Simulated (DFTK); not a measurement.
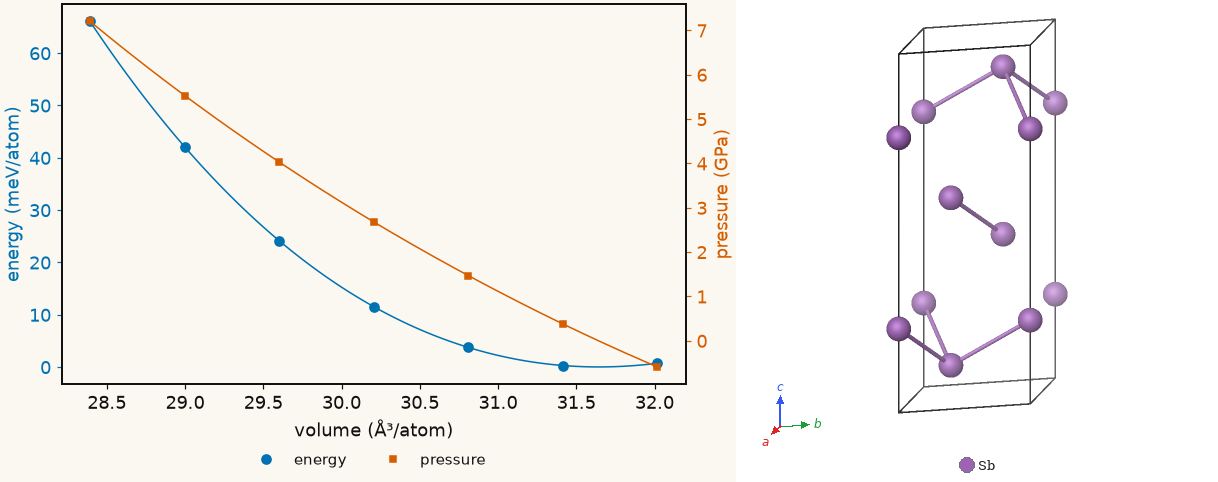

Plotted: energy and pressure against volume for Sb, space group R-3m (No. 166). The conventional cell is drawn beside the plot.

Cell as given: a = 4.507 Å, b = 4.507 Å, c = 4.507 Å, α = 57.11°, β = 57.11°, γ = 57.11°; 2 atoms.

How it was computed, with DFTK 0.8.2: plane-wave DFT, no spin polarisation; energies at scaled volumes of the given cell, shape and fractions fixed, counted from the fit's minimum, third-order Birch-Murnaghan fit. Level: PBE.

```json
{"setting": "k mesh", "value": "5×5×5"}
{"setting": "occupations", "value": "Fermi–Dirac"}
{"setting": "smearing width", "value": "0.05 eV"}
{"setting": "potentials", "value": "sg15 pbe 1.2"}
{"setting": "wave cutoff", "value": "1225 eV"}
```

**How stiff is the solid, and where is its volume at rest?**

A third-order Birch–Murnaghan fit gives V0 = 31.64 Å³/atom, B0 = 51.8 GPa and B′ = 4.6.

**Read off the course of the pressure.**

It falls from 7.20 GPa at volume 28.39 Å³/atom to −0.59 GPa at 32.02 Å³/atom, and changes sign near 31.65 Å³/atom.

Limits of the calculation: shape and atomic fractions are frozen while scaling, which makes layered, chain and framework solids too stiff.

Time and hardware: the PBE equation of state behind this (2 atoms in its input) took 14 min on one thread of Intel Xeon 6975P-C (Granite Rapids). Command: `julia --threads=1 run.jl`. The host was shared, so the time is rough.
